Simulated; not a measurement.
# Relaxation around Rb on the Cd site in RbCdF₃

Rb on the Cd site in RbCdF₃, a crystal with space group Pm3̄m: neutral, in a supercell of 30 atoms whose total spin moment was set to 1 μB. The atoms were relaxed with PBEsol.

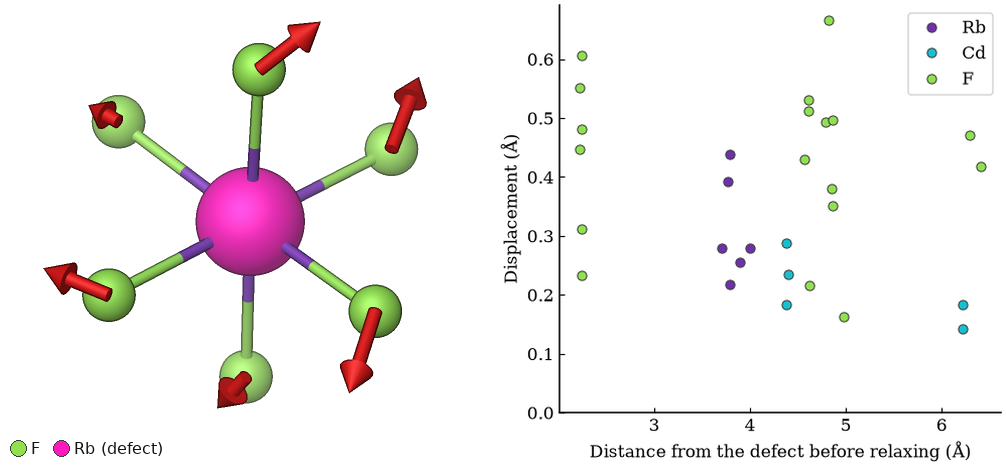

Left: the surroundings of the defect before relaxing, with arrows 2 times as long as the displacements. Right: how far each other atom moves.

The nearest neighbours of the Rb atom are six F. Their distance from it grows from 2.23 to 2.56 Å on average. Rb itself leaves the site's centre by 0.15 Å. The largest displacement of another atom is 0.67 Å; beyond 3.1 Å, half the shortest distance between a defect and its periodic image, no atom moves by more than 0.67 Å.

Cost of the run (relaxation of atoms, PBEsol, spin-polarised, Rb7Cd5F18, 30 atoms, k-mesh 1×1×1, cutoff 420 eV): 2 min of wall time on 4 threads of Arm Neoverse V2, shared host.
